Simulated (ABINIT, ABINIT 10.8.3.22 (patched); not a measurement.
# BN (R3m): changed settings of a GW run in ABINIT

What do changed inputs do to GW on BN (R3m)?

Main program and level: ABINIT 10.8.3.22 (patched build); LDA and many-body steps on it, plane waves.

## Step 1: Starting point

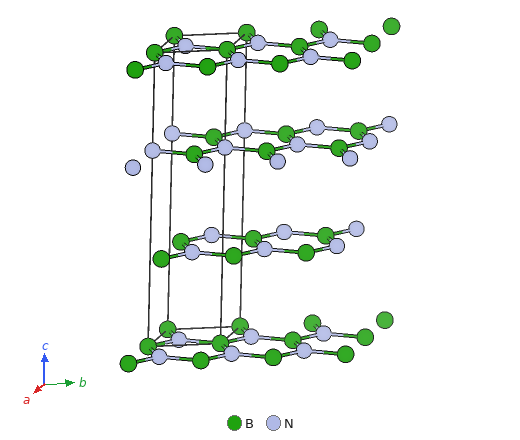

The starting structure, seen slightly off an axis (boron green, nitrogen light blue). 2×3×1 cells are drawn. This picture shows the conventional cell, with its axes. Bonds to atoms that aren't drawn are left out. Some periodic images of atoms are drawn too.

Structure file:

```cif
data_structure
_symmetry_space_group_name_H-M 'P 1'
_symmetry_Int_Tables_number 1
_cell_length_a 3.6693
_cell_length_b 3.6693
_cell_length_c 3.6693
_cell_angle_alpha 39.872
_cell_angle_beta 39.872
_cell_angle_gamma 39.872
_cell_volume 18.29
loop_
_atom_site_label
_atom_site_type_symbol
_atom_site_fract_x
_atom_site_fract_y
_atom_site_fract_z
_atom_site_occupancy
B1 B 0.99967 0.99967 0.99967 1
N2 N 0.33276 0.33276 0.33276 1
```

The cell and positions are those that the Materials Project relaxed with its own functionals (PBE, PBE+U or r2SCAN), kept fixed. This is not the form that BN usually takes at ambient conditions.

## Step 2: Screening, 4×4×4 mesh, 12 bands, screening to 87.1 eV

This step: ABINIT 10.8.3.22 (patched build); RPA screening on LDA, plane waves, norm-conserving pseudopotentials.

The RPA dielectric matrix is built and inverted for each q.

File run.abi:

```
acell 3*1.0 Angstrom
rprim 
  1.251121783212 0.722335498301 3.372934403305
  -1.251121783212 0.722335498301 3.372934403305
  0.000000000000 -1.444670996678 3.372934403289
ntypat 2
znucl 5 7
natom 2
typat 1 2
xred 
  0.999671200000 0.999671200000 0.999671200000
  0.332761800000 0.332761800000 0.332761800000
pp_dirpath "pseudos"
pseudos "B.upf, N.upf"
ecut 36
ngkpt 4 4 4
nshiftk 1
shiftk 0 0 0
kptopt 1
chksymbreak 0
istwfk *1
occopt 1
irdwfk 1
optdriver 3
nband 12
ecuteps 3.2
inclvkb 2
awtr 1
symchi 1
indata_prefix "in"
outdata_prefix "out"
tmpdata_prefix "tmp"
```

The run is started by

```console
$ abinit run.abi > log
```

The log of the run:

```text
.Version 10.8.3.22 of ABINIT. v10.8.2 released Aug 2026.

 Symmetries : space group R3 m (#160); Bravais hR (rhombohedral)
[... echo of the input left out ...]
== DATASET  1 ==================================================================
-   mpi_nproc: 1, omp_nthreads: -1 (-1 if OMP is not activated)

--- !DatasetInfo
iteration_state: {dtset: 1, }
dimensions: {natom: 2, nkpt: 13, mband: 12, nsppol: 1, nspinor: 1, nspden: 1, mpw: 1285, }
cutoff_energies: {ecut:  36.0, pawecutdg:  -1.0, }
electrons: {nelect:   8.00000000E+00, charge:   0.00000000E+00, occopt:   1.00000000E+00, tsmear:   1.00000000E-02, }

 SCREENING: Calculation of the susceptibility and dielectric matrices

 Based on a program developped by R.W. Godby, V. Olevano, G. Onida, and L. Reining.
 Incorporated in ABINIT by V. Olevano, G.-M. Rignanese, and M. Torrent.
.Using double precision arithmetic ; gwpc =  8

[... cell and pseudopotentials left out ...]
--------------------------------------------------------------------------------

 ==== K-mesh for the wavefunctions ====
 Number of points in the irreducible wedge :    13
[... list of points left out ...]
 Together with  6 symmetry operations and time-reversal symmetry
 yields    64 points in the full Brillouin Zone.

 ==== Q-mesh for the screening function ====
 Number of points in the irreducible wedge :    13
[... list of points left out ...]
 Together with  6 symmetry operations and time-reversal symmetry
 yields    64 points in the full Brillouin Zone.

 setmesh: FFT mesh size selected  =    24x   24x   24
          total number of points  =        13824

 vcoul_init : cutoff-mode = AUXILIARY_FUNCTION
 q-points for optical limit:   1
     1)      0.000010    0.000020    0.000030

- screening: taking advantage of time-reversal symmetry
- Maximum band index for partially occupied states nbvw = 4
- Remaining bands to be divided among processors   nbcw = 8
- Number of bands treated by each node ~8

 Number of electrons calculated from density =    8.0000; Expected =    8.0000
 average of density, n =  0.064818
 r_s =    1.5443
 omega_plasma =   24.5586 [eV]

 calculating chi0 at frequencies [eV] :
  1    0.000000E+00    0.000000E+00
  2    0.000000E+00    2.455859E+01

--------------------------------------------------------------------------------
  q-point number  1        q = ( 0.000000, 0.000000, 0.000000) [r.l.u.]
--------------------------------------------------------------------------------
[... chi0 elements left out ...]
 For q-point:  0.000010 0.000020 0.000030
  dielectric constant =   3.8725
  dielectric constant without local fields =   4.1402

  Average fulfillment of the sum rule on Im[epsilon] for q-point    1 :     24.07  [%]
[... wings left out ...]
  q-point number  2        q = ( 0.250000, 0.000000, 0.000000) [r.l.u.]
--------------------------------------------------------------------------------
[... chi0 elements left out ...]
  Average fulfillment of the sum rule on Im[epsilon] for q-point    2 :     59.10  [%]

 [... 11 further q-points ...]
```

Elapsed: 3.4 s, on 1 MPI rank of Intel Xeon Platinum 8375C at 2.90GHz (Ice Lake), shared host; peak memory 0.12 GiB.

Numbers from this step:

```
ε∞ with local fields, on this mesh, along the program's q direction : 3.873
the same without local fields                                       : 4.140
plasma frequency                                                    : 24.56 eV
plane waves in the screening matrix                                 : 29
```

Local fields lower ε∞ by 6 %. On a Γ-centred mesh this coarse the value itself is usually too large, while a short band sum pulls it down.

## Step 3: Base

The self-energy is evaluated for the states that the input lists, and the levels follow from it, in one-shot runs by the linearised quasiparticle equation.

This step: G0W0 on LDA, plane waves, norm-conserving pseudopotentials.

run.abi, as its differences from that of step 2:

```diff
@@ -23,8 +23,19 @@
 irdwfk 1
-optdriver 3
+optdriver 4
 nband 12
+gwcalctyp 0
+ecutsigx 36
+symsigma 1
+nkptgw 3
+kptgw 
+  -0.2500000000 0.2500000000 0.0000000000
+  0.5000000000 0.5000000000 0.0000000000
+  0.0000000000 0.0000000000 0.0000000000
+bdgw 
+  3 6
+  3 6
+  3 7
 ecuteps 3.2
-inclvkb 2
-awtr 1
-symchi 1
+irdscr 1
+ppmodel 1
 indata_prefix "in"
```

The run is started by

```console
$ abinit run.abi > log
```

The log of the run:

```text
.Version 10.8.3.22 of ABINIT. v10.8.2 released Aug 2026.

 Symmetries : space group R3 m (#160); Bravais hR (rhombohedral)
[... echo of the input left out ...]
== DATASET  1 ==================================================================
-   mpi_nproc: 1, omp_nthreads: -1 (-1 if OMP is not activated)

--- !DatasetInfo
iteration_state: {dtset: 1, }
dimensions: {natom: 2, nkpt: 13, mband: 12, nsppol: 1, nspinor: 1, nspden: 1, mpw: 1285, }
cutoff_energies: {ecut:  36.0, pawecutdg:  -1.0, }
electrons: {nelect:   8.00000000E+00, charge:   0.00000000E+00, occopt:   1.00000000E+00, tsmear:   1.00000000E-02, }

 SIGMA: Calculation of the GW corrections

 Based on a program developped by R.W. Godby, V. Olevano, G. Onida, and L. Reining.
 Incorporated in ABINIT by V. Olevano, G.-M. Rignanese, and M. Torrent.
.Using double precision arithmetic ; gwpc =  8

[... cell and pseudopotentials left out ...]
--------------------------------------------------------------------------------

 ==== K-mesh for the wavefunctions ====
 Number of points in the irreducible wedge :    13
[... list of points left out ...]
 Together with  6 symmetry operations and time-reversal symmetry
 yields    64 points in the full Brillouin Zone.

 ==== Q-mesh for screening function ====
 Number of points in the irreducible wedge :    13
[... list of points left out ...]
 Together with  6 symmetry operations and time-reversal symmetry
 yields    64 points in the full Brillouin Zone.

 vcoul_init : cutoff-mode = AUXILIARY_FUNCTION
 q-points for optical limit:   1
     1)      0.000010    0.000020    0.000030
 setmesh: FFT mesh size selected  =    40x   40x   40
          total number of points  =        64000

 Number of electrons calculated from density =    8.0000; Expected =    8.0000
 average of density, n =  0.064818
 r_s =    1.5443
 omega_plasma =   24.5586 [eV]

 === KS Band Gaps ===
  >>>> For spin  1
   Minimum direct gap =   5.3258 [eV], located at k-point      :   0.5000  0.5000  0.0000
   Fundamental gap    =   4.6794 [eV], Top of valence bands at :  -0.2500  0.2500  0.0000
                                       Bottom of conduction at :   0.5000  0.5000  0.0000
 SIGMA fundamental parameters:
 PLASMON POLE MODEL  1
 number of plane-waves for SigmaX                 1259
 number of plane-waves for SigmaC and W             29
 number of plane-waves for wavefunctions          1259
 number of bands                                    12
 number of independent spin polarizations            1
 number of spinorial components                      1
 number of k-points in IBZ                          13
 number of q-points in IBZ                          13
 number of symmetry operations                       6
 number of k-points in BZ                           64
 number of q-points in BZ                           64
 number of frequencies for dSigma/dE                 9
 frequency step for dSigma/dE [eV]                0.25
 number of omega for Sigma on real axis              0
 max omega for Sigma on real axis  [eV]           0.00
 zcut for avoiding poles [eV]                     0.10

 EPSILON^-1 parameters (SCR file):
 dimension of the eps^-1 matrix on file             29
 dimension of the eps^-1 matrix used                29
 number of plane-waves for wavefunctions          1259
 number of bands                                    12
 number of q-points in IBZ                          13
 number of frequencies                               2
 number of real frequencies                          1
 number of imag frequencies                          1

 matrix elements of self-energy operator (all in [eV])

 Perturbative Calculation

--- !SelfEnergy_ee
iteration_state: {dtset: 1, }
kpoint     : [  -0.250,    0.250,    0.000, ]
spin       : 1
KS_gap     :    6.314
QP_gap     :    8.467
Delta_QP_KS:    2.154
data: !SigmaeeData |
     Band     E0 <VxcDFT>   SigX SigC(E0)      Z dSigC/dE  Sig(E)    E-E0       E
        3  -3.405 -16.396 -22.369   4.899   0.789  -0.268 -17.243  -0.847  -4.252
        4   1.848 -16.057 -19.536   3.299   0.809  -0.236 -16.203  -0.145   1.702
        5   8.161 -11.896  -6.017  -3.457   0.829  -0.206  -9.888   2.008  10.169
        6  12.562  -9.659  -4.078  -3.645   0.842  -0.187  -8.028   1.631  14.193

--- !SelfEnergy_ee
iteration_state: {dtset: 1, }
kpoint     : [   0.500,    0.500,    0.000, ]
spin       : 1
KS_gap     :    5.326
QP_gap     :    7.364
Delta_QP_KS:    2.038
data: !SigmaeeData |
     Band     E0 <VxcDFT>   SigX SigC(E0)      Z dSigC/dE  Sig(E)    E-E0       E
        3  -1.762 -17.245 -22.715   4.752   0.798  -0.253 -17.818  -0.573  -2.335
        4   1.201 -15.172 -18.961   3.390   0.809  -0.237 -15.494  -0.323   0.879
[...]
--- !SelfEnergy_ee
iteration_state: {dtset: 1, }
kpoint     : [   0.000,    0.000,    0.000, ]
spin       : 1
KS_gap     :    6.183
QP_gap     :    7.675
Delta_QP_KS:    1.492
data: !SigmaeeData |
     Band     E0 <VxcDFT>   SigX SigC(E0)      Z dSigC/dE  Sig(E)    E-E0       E
[...]
5   7.279  -9.001  -4.344  -3.263   0.856  -0.168  -7.807   1.194   8.473
        6  14.067 -14.384  -7.315  -3.487   0.840  -0.191 -11.376   3.009  17.075
        7  14.067 -14.384  -7.315  -3.487   0.840  -0.191 -11.376   3.009  17.075

== END DATASET(S) ==============================================================
================================================================================

 -outvars: echo values of variables after computation  --------
           etotal      0.0000000000E+00
            nband          12
             nkpt          13
          spgroup         160
 [... the other variables as echoed above ...]

 Calculation completed.
```

The job ended after 3 s (1 MPI rank; peak memory 0.14 GiB).

Numbers from this step:

* G0W0 gap on the points computed: 6.540 eV
* starting gap on the mesh: 4.679 eV
* k of the valence top: -0.25, 0.25, 0
* k of the conduction bottom: 0.5, 0.5, 0
* Z at the valence top: 0.809
* Z at the conduction bottom: 0.842
* least direct G0W0 gap on the computed points: 7.363 eV

The gap on the mesh goes from 4.68 eV to 6.54 eV, a correction of +1.86 eV.

## Step 4: Exchange cutoff

run.abi, as its differences from that of step 3:

```diff
@@ -26,3 +26,3 @@
 gwcalctyp 0
-ecutsigx 36
+ecutsigx 5.4
 symsigma 1
```

The run is started by

```console
$ abinit run.abi > log
```

The log of the run:

```text
.Version 10.8.3.22 of ABINIT. v10.8.2 released Aug 2026.

 Symmetries : space group R3 m (#160); Bravais hR (rhombohedral)
[... echo of the input left out ...]
== DATASET  1 ==================================================================
-   mpi_nproc: 1, omp_nthreads: -1 (-1 if OMP is not activated)

--- !DatasetInfo
iteration_state: {dtset: 1, }
dimensions: {natom: 2, nkpt: 13, mband: 12, nsppol: 1, nspinor: 1, nspden: 1, mpw: 1285, }
cutoff_energies: {ecut:  36.0, pawecutdg:  -1.0, }
electrons: {nelect:   8.00000000E+00, charge:   0.00000000E+00, occopt:   1.00000000E+00, tsmear:   1.00000000E-02, }

 SIGMA: Calculation of the GW corrections

 Based on a program developped by R.W. Godby, V. Olevano, G. Onida, and L. Reining.
 Incorporated in ABINIT by V. Olevano, G.-M. Rignanese, and M. Torrent.
.Using double precision arithmetic ; gwpc =  8

[... cell and pseudopotentials left out ...]
--------------------------------------------------------------------------------

 ==== K-mesh for the wavefunctions ====
 Number of points in the irreducible wedge :    13
[... list of points left out ...]
 Together with  6 symmetry operations and time-reversal symmetry
 yields    64 points in the full Brillouin Zone.

 ==== Q-mesh for screening function ====
 Number of points in the irreducible wedge :    13
[... list of points left out ...]
 Together with  6 symmetry operations and time-reversal symmetry
 yields    64 points in the full Brillouin Zone.

 vcoul_init : cutoff-mode = AUXILIARY_FUNCTION
 q-points for optical limit:   1
     1)      0.000010    0.000020    0.000030
 setmesh: FFT mesh size selected  =    25x   25x   25
          total number of points  =        15625

 Number of electrons calculated from density =    8.0000; Expected =    8.0000
[...]
number of plane-waves for wavefunctions          1259
 number of bands                                    12
 number of q-points in IBZ                          13
 number of frequencies                               2
 number of real frequencies                          1
 number of imag frequencies                          1

 matrix elements of self-energy operator (all in [eV])

 Perturbative Calculation

--- !SelfEnergy_ee
iteration_state: {dtset: 1, }
kpoint     : [  -0.250,    0.250,    0.000, ]
spin       : 1
KS_gap     :    6.314
QP_gap     :    8.108
Delta_QP_KS:    1.794
data: !SigmaeeData |
     Band     E0 <VxcDFT>   SigX SigC(E0)      Z dSigC/dE  Sig(E)    E-E0       E
        3  -3.405 -16.396 -21.889   4.899   0.789  -0.268 -16.864  -0.469  -3.874
        4   1.848 -16.057 -18.888   3.299   0.809  -0.236 -15.678   0.379   2.227
        5   8.161 -11.896  -5.818  -3.457   0.829  -0.206  -9.722   2.174  10.335
[...]
--- !SelfEnergy_ee
iteration_state: {dtset: 1, }
kpoint     : [   0.500,    0.500,    0.000, ]
spin       : 1
KS_gap     :    5.326
QP_gap     :    7.036
Delta_QP_KS:    1.710
data: !SigmaeeData |
     Band     E0 <VxcDFT>   SigX SigC(E0)      Z dSigC/dE  Sig(E)    E-E0       E
[...]
--- !SelfEnergy_ee
iteration_state: {dtset: 1, }
kpoint     : [   0.000,    0.000,    0.000, ]
spin       : 1
KS_gap     :    6.183
QP_gap     :    7.165
Delta_QP_KS:    0.982
data: !SigmaeeData |
     Band     E0 <VxcDFT>   SigX SigC(E0)      Z dSigC/dE  Sig(E)    E-E0       E
[...]
6  14.067 -14.384  -6.957  -3.487   0.840  -0.191 -11.076   3.309  17.375
        7  14.067 -14.384  -6.957  -3.487   0.840  -0.191 -11.076   3.309  17.375

== END DATASET(S) ==============================================================
================================================================================

 -outvars: echo values of variables after computation  --------
           etotal      0.0000000000E+00
            nband          12
             nkpt          13
          spgroup         160
 [... the other variables as echoed above ...]

 Calculation completed.
```

Wall time 2 s (1 MPI rank); peak memory 0.11 GiB.

Numbers from this step:

* G0W0 gap on the points computed: 6.143 eV
* starting gap on the mesh: 4.679 eV
* k of the valence top: -0.25, 0.25, 0
* k of the conduction bottom: 0.5, 0.5, 0
* Z at the valence top: 0.809
* Z at the conduction bottom: 0.842
* least direct G0W0 gap on the computed points: 7.036 eV

## Step 5: Smaller part of the screening matrix

run.abi, as its differences from that of step 4:

```diff
@@ -26,3 +26,3 @@
 gwcalctyp 0
-ecutsigx 5.4
+ecutsigx 36
 symsigma 1
@@ -37,3 +37,3 @@
   3 7
-ecuteps 3.2
+ecuteps 0.8
 irdscr 1
```

The run is started by

```console
$ abinit run.abi > log
```

The log of the run:

```text
.Version 10.8.3.22 of ABINIT. v10.8.2 released Aug 2026.

 Symmetries : space group R3 m (#160); Bravais hR (rhombohedral)
[... echo of the input left out ...]
== DATASET  1 ==================================================================
-   mpi_nproc: 1, omp_nthreads: -1 (-1 if OMP is not activated)

--- !DatasetInfo
iteration_state: {dtset: 1, }
dimensions: {natom: 2, nkpt: 13, mband: 12, nsppol: 1, nspinor: 1, nspden: 1, mpw: 1285, }
cutoff_energies: {ecut:  36.0, pawecutdg:  -1.0, }
electrons: {nelect:   8.00000000E+00, charge:   0.00000000E+00, occopt:   1.00000000E+00, tsmear:   1.00000000E-02, }

 SIGMA: Calculation of the GW corrections

 Based on a program developped by R.W. Godby, V. Olevano, G. Onida, and L. Reining.
 Incorporated in ABINIT by V. Olevano, G.-M. Rignanese, and M. Torrent.
.Using double precision arithmetic ; gwpc =  8

[... cell and pseudopotentials left out ...]
--------------------------------------------------------------------------------

 ==== K-mesh for the wavefunctions ====
 Number of points in the irreducible wedge :    13
[... list of points left out ...]
 Together with  6 symmetry operations and time-reversal symmetry
 yields    64 points in the full Brillouin Zone.

 ==== Q-mesh for screening function ====
 Number of points in the irreducible wedge :    13
[... list of points left out ...]
 Together with  6 symmetry operations and time-reversal symmetry
 yields    64 points in the full Brillouin Zone.

 vcoul_init : cutoff-mode = AUXILIARY_FUNCTION
 q-points for optical limit:   1
     1)      0.000010    0.000020    0.000030
 setmesh: FFT mesh size selected  =    40x   40x   40
          total number of points  =        64000

 Number of electrons calculated from density =    8.0000; Expected =    8.0000
[...]
number of plane-waves for wavefunctions          1259
 number of bands                                    12
 number of q-points in IBZ                          13
 number of frequencies                               2
 number of real frequencies                          1
 number of imag frequencies                          1

 matrix elements of self-energy operator (all in [eV])

 Perturbative Calculation

--- !SelfEnergy_ee
iteration_state: {dtset: 1, }
kpoint     : [  -0.250,    0.250,    0.000, ]
spin       : 1
KS_gap     :    6.314
QP_gap     :    9.343
Delta_QP_KS:    3.029
data: !SigmaeeData |
     Band     E0 <VxcDFT>   SigX SigC(E0)      Z dSigC/dE  Sig(E)    E-E0       E
        3  -3.405 -16.396 -22.369   4.050   0.834  -0.199 -17.999  -1.603  -5.008
        4   1.848 -16.057 -19.536   2.822   0.855  -0.170 -16.618  -0.561   1.286
        5   8.161 -11.896  -6.017  -3.009   0.860  -0.163  -9.428   2.468  10.629
[...]
--- !SelfEnergy_ee
iteration_state: {dtset: 1, }
kpoint     : [   0.500,    0.500,    0.000, ]
spin       : 1
KS_gap     :    5.326
QP_gap     :    8.041
Delta_QP_KS:    2.715
data: !SigmaeeData |
     Band     E0 <VxcDFT>   SigX SigC(E0)      Z dSigC/dE  Sig(E)    E-E0       E
[...]
--- !SelfEnergy_ee
iteration_state: {dtset: 1, }
kpoint     : [   0.000,    0.000,    0.000, ]
spin       : 1
KS_gap     :    6.183
QP_gap     :    8.635
Delta_QP_KS:    2.452
data: !SigmaeeData |
     Band     E0 <VxcDFT>   SigX SigC(E0)      Z dSigC/dE  Sig(E)    E-E0       E
[...]
6  14.067 -14.384  -7.315  -3.274   0.862  -0.161 -11.114   3.270  17.337
        7  14.067 -14.384  -7.315  -3.274   0.862  -0.161 -11.114   3.270  17.337

== END DATASET(S) ==============================================================
================================================================================

 -outvars: echo values of variables after computation  --------
           etotal      0.0000000000E+00
            nband          12
             nkpt          13
          spgroup         160
 [... the other variables as echoed above ...]

 Calculation completed.
```

The job ended after 3 s (1 MPI rank; peak memory 0.14 GiB).

This step gave:

* G0W0 gap on the points computed: 7.231 eV
* starting gap on the mesh: 4.679 eV
* k of the valence top: -0.25, 0.25, 0
* k of the conduction bottom: 0.5, 0.5, 0
* Z at the valence top: 0.855
* Z at the conduction bottom: 0.866
* least direct G0W0 gap on the computed points: 8.041 eV

(Continued in part 2 of 2.)

[Paths, hosts, dates, memory and timing lines, banners, echoed tables and standing remarks are left out of the program output.]

[Logs are printed without paths, hosts, clocks, repeated set-up lines and the standing remarks that a program may print on its own settings, such as how far it seeks lower states.]

[Runs of the session that timed out or met a known fault of the program may be left out.]

[Hosts, paths, dates, database ids (printed as entryN), source tags and the programs' standing remarks are cut or masked in the printed files.]

[G0W0 gaps are taken among the corrected bands and points alone; a level outside them can change the order at an edge.]

[Where the unnamed code stands beside ABINIT at settings called matched, ABINIT's density can come from a denser mesh and the files from another edition; pairs whose starting gaps differed by over 0.03 eV were left out, so agreement reads better than it is.]
